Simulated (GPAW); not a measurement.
Two runs on AlHO2 (Pmn2_1).

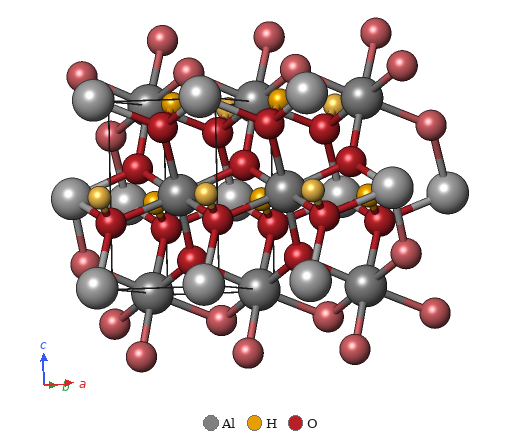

The structure (aluminium grey, hydrogen orange, oxygen red). 2×1×1 cells are drawn. Some periodic images of atoms are drawn too.

Symmetry: Pmn2_1, No. 31, orthorhombic system. The conventional cell has a = 2.832 Å, b = 4.224 Å, c = 4.712 Å, α = 90.00°, β = 90.00°, γ = 90.00°. Nearest to Al lie 6 O at 1.86 to 2.03 Å. H has 1 O at 1.05 Å nearest. Nearest to O lie 1 H at 1.50 Å and 3 Al at 1.86 to 1.88 Å. O has 1 H at 1.05 Å and 3 Al at 1.96 to 2.03 Å nearest. Farther neighbours and most contacts between anions are not listed.

```xyz
8
Lattice="2.8320 0.0000 0.0000 0.0000 4.2242 0.0000 0.0000 0.0000 4.7125" Properties=species:S:1:pos:R:3 pbc="T T T"
Al    0.0000    3.0629    0.0000
Al    1.4160    1.1612    2.3562
H     0.0000    3.3802    2.2780
H     1.4160    0.8440    4.6342
O     0.0000    2.1176    3.0914
O     1.4160    2.1066    0.7351
O     0.0000    0.0034    1.6635
O     1.4160    4.2208    4.0197
```

The cell and positions come from the Crystallography Open Database and are kept as given unless a step says otherwise.

The first (GPAW, G0W0 on LDA, PAW, 4×2×2 mesh, 88 bands, screening to 78 eV, Godby-Needs plasmon pole) moved the gap on the mesh from 5.97 eV to 8.39 eV.

Q: What gap does the second give (GPAW, one-shot HSE06 on LDA, PAW, 4×2×2 mesh, static)?

8.01 eV, that is −0.37 eV from the first. A hybrid holds a fixed share of exchange, and no screening is computed.

The 4×2×2 mesh is coarse for this cell, which bears on the long-range parts of exchange and screening.

Measured cost of this study's runs, whether or not they are used above (GPAW, AlHO2, 8 atoms, cutoff 600 eV), all on 4 MPI ranks of Arm Neoverse V1, shared host:

| run | level | k-mesh | bands | screening cutoff | frequencies | wall time |
| --- | --- | --- | --- | --- | --- | --- |
| SCF | LDA | 8×6×6 | – | – | – | 27 s |
| states at fixed density | LDA | 4×2×2 | 199 | – | – | 31 s |
| G0W0 | LDA | 4×2×2 | 88 | 78 eV | plasmon pole | 14 s |
| hybrid levels | HSE06 on LDA | 4×2×2 | – | – | – | 3.1 s |

Each time is that of one step. Some steps read the files of earlier runs, which need not all be listed here.

[Paths, hosts, dates, memory and timing lines, banners, echoed tables and standing remarks are left out of the program output.]

[Logs are printed without paths, hosts, clocks, repeated set-up lines and the standing remarks that a program may print on its own settings, such as how far it seeks lower states.]

[Runs of the session that timed out or met a known fault of the program may be left out.]

[Hosts, paths, dates, database ids (printed as entryN), source tags and the programs' standing remarks are cut or masked in the printed files.]
